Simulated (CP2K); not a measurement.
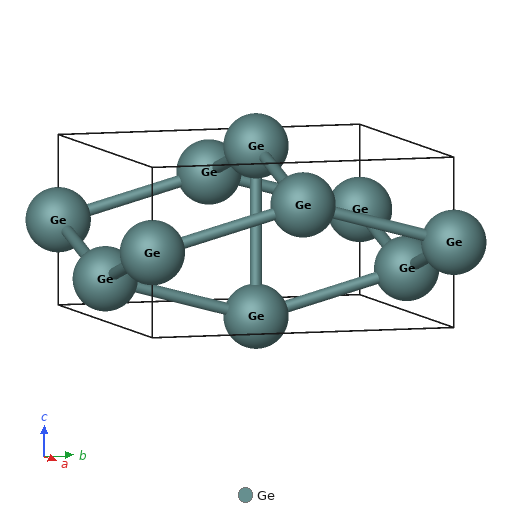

System: Ge, space group I4_1/amd (No. 141). The picture shows the conventional cell.

Structure:
```cif
data_structure
_symmetry_space_group_name_H-M 'P 1'
_symmetry_Int_Tables_number 1
_cell_length_a 3.8998
_cell_length_b 3.8998
_cell_length_c 3.8998
_cell_angle_alpha 97.377
_cell_angle_beta 97.377
_cell_angle_gamma 138.005
_cell_volume 37.05
loop_
_atom_site_label
_atom_site_type_symbol
_atom_site_fract_x
_atom_site_fract_y
_atom_site_fract_z
_atom_site_occupancy
Ge1 Ge 0.50000 0.50000 0.00000 1
Ge2 Ge 0.25000 0.75000 0.50000 1
```

How it was computed, with CP2K 2026.2: DFT in Gaussian orbitals with a plane-wave density, no spin polarisation; energies at scaled volumes of the given cell, shape and fractions fixed, counted from the fit's minimum, third-order Birch-Murnaghan fit. Level: PBE.

- k mesh: 11×11×11
- occupations: Fermi–Dirac
- smearing width: 0.05 eV
- potentials: GTH PBE with UZH TZVP basis
- density cutoff: 6123 eV
- program settings: ngrids 5, basis sets Ge TZVP-MOLOPT-PBE-GTH-q4, cutoff ry 450 Ry, rel cutoff ry 60 Ry

Describe the result: the energy and pressure against volume. The volume takes the values 17.41, 17.78, 18.15, 18.52, 18.89, 19.27, 19.64 Å³/atom.

A third-order Birch–Murnaghan fit gives V0 = 19.60 Å³/atom, B0 = 68.8 GPa and B′ = 4.2. The energy falls from 64.54 meV/atom at volume 17.41 Å³/atom to 0.01 meV/atom at 19.64 Å³/atom. The pressure falls from 10.48 GPa at volume 17.41 Å³/atom to −0.12 GPa at 19.64 Å³/atom, and changes sign near 19.60 Å³/atom.

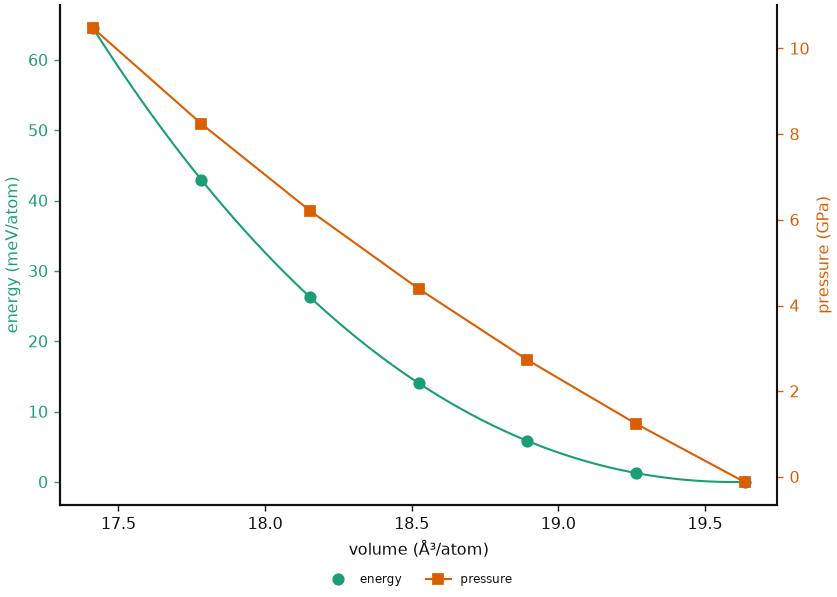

Keep in mind: the fit and the printed pressures don't fully agree, or the minimum lies near the end of the range; shape and atomic fractions are frozen while scaling, which makes layered, chain and framework solids too stiff.

Cost: the PBE equation of state behind this (2 atoms in its input) took 2.9 min of wall time on one thread of Arm Neoverse V2. The host was shared with other jobs.
